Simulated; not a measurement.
# Atoms in LiLaO₂

LiLaO₂, monoclinic, space group P2₁/c (No. 14), a = 5.830 Å, b = 6.159 Å, c = 5.840 Å and β = 102.4°. This is the relaxed structure, by PBEsol.

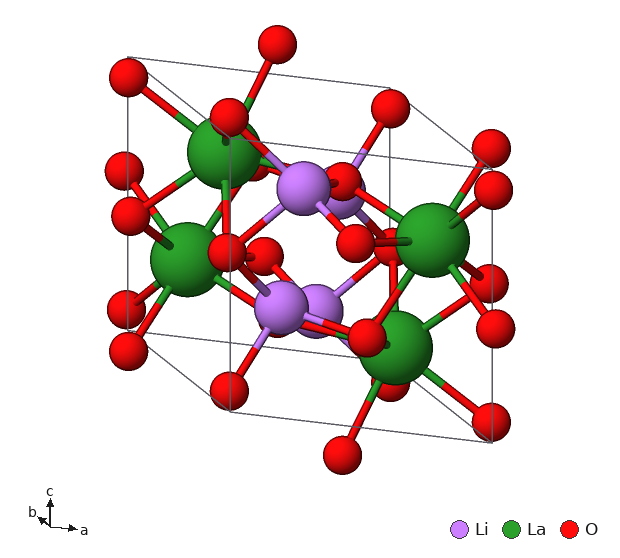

Thin lines mark the conventional cell. Atoms beyond the cell are drawn where they complete the neighbours of those inside.

Around each Li lie four O, two at 1.91–1.99 Å and two at 2.13 Å. Each La has seven O neighbours, 2.41–2.54 Å away. Taken together, the bonds run through the whole crystal in three dimensions.

With 4 formula units in a cell of 204.8 Å³ the density is 5.77 g/cm³. The run says nothing on whether this crystal structure is the stable one.

Run time: 1.9 min on 4 threads of Arm Neoverse V2, shared host (cell relaxation, PBEsol, LiLaO2, 16 atoms, k-mesh 5×5×5, cutoff 420 eV).
